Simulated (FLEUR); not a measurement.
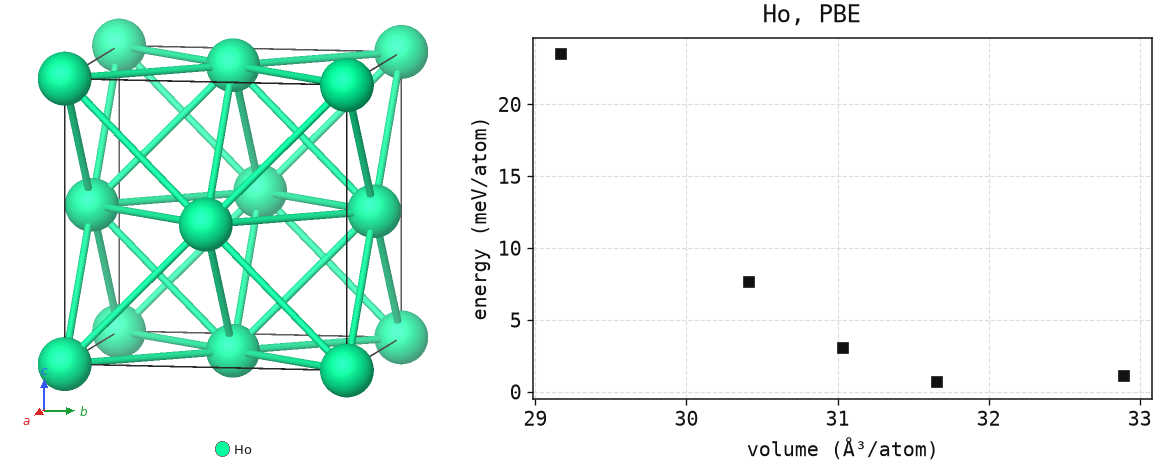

Plotted: energy against volume for Ho, space group Fm-3m (No. 225). The conventional cell is drawn beside the plot.

Cell as given: a = 3.527 Å, b = 3.527 Å, c = 3.527 Å, α = 60.00°, β = 60.00°, γ = 60.00°; 1 atom.

Method: all-electron LAPW DFT, collinear spins; energies at scaled volumes of the given cell, shape and fractions fixed, counted from the fit's minimum, third-order Birch-Murnaghan fit (FLEUR MaX-R8.1 (later development tree)). Level: PBE, collinear spin.

- k mesh: 9×9×9
- occupations: Fermi–Dirac
- smearing width: 0.05 eV
- potentials: all electron
- program settings: basis FLAPW, kmax 4.1 1/bohr

The points at volume 29.79 Å³/atom and 32.28 Å³/atom are left out of the plot. What values does the calculation give there?

| volume (Å³/atom) | energy (meV/atom) |
| --- | --- |
| 29.79 | 14.39 |
| 32.28 | 0.04 |

Note: may lie on a higher state.
